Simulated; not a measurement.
# Atomic motion in the optical modes of LaB₆

LaB₆ in the cubic space group Pm3̄m. Drawn are three of the zone-centre modes. The arrows give direction and relative size of each atom's displacement. Modes computed with PBE, with spin–orbit coupling by linear response, at the computed lattice constants.

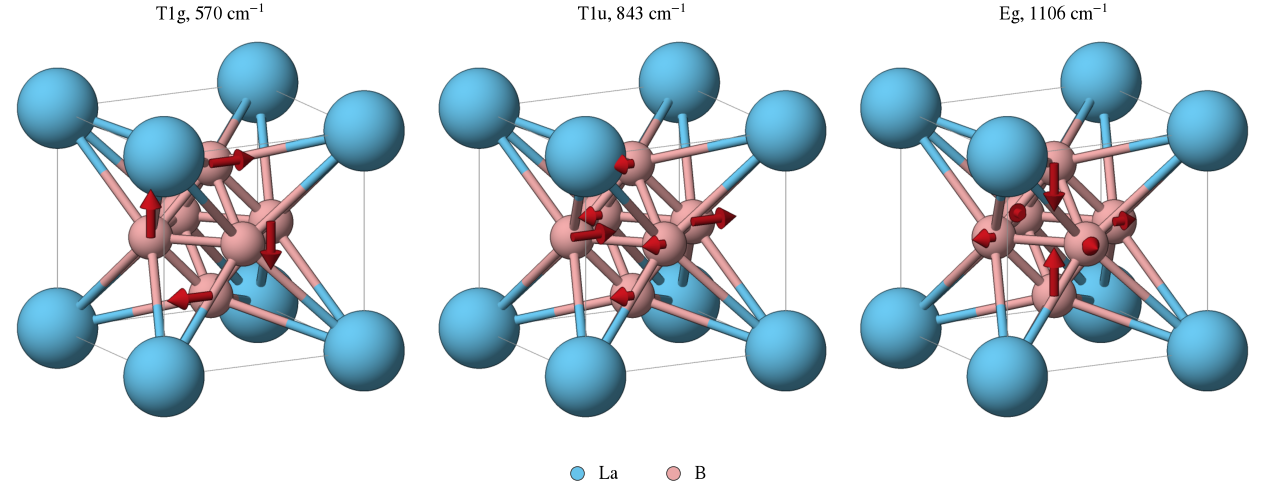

- The T1g mode at 570 cm⁻¹ is threefold, so the motion can also point elsewhere; in it only B atoms move.
- The T1u mode at 843 cm⁻¹ is threefold, so the motion can also point elsewhere; in it only B atoms move.
- The Eg mode at 1106 cm⁻¹ is twofold, so the motion can also point elsewhere; in it only B atoms move.

Cost of the run (DFPT phonons, PBE, spin-orbit, LaB6, 7 atoms, k-mesh 10×10×10, cutoff 420 eV): 2.9 min of wall time on 4 threads of Arm Neoverse V2, shared host.
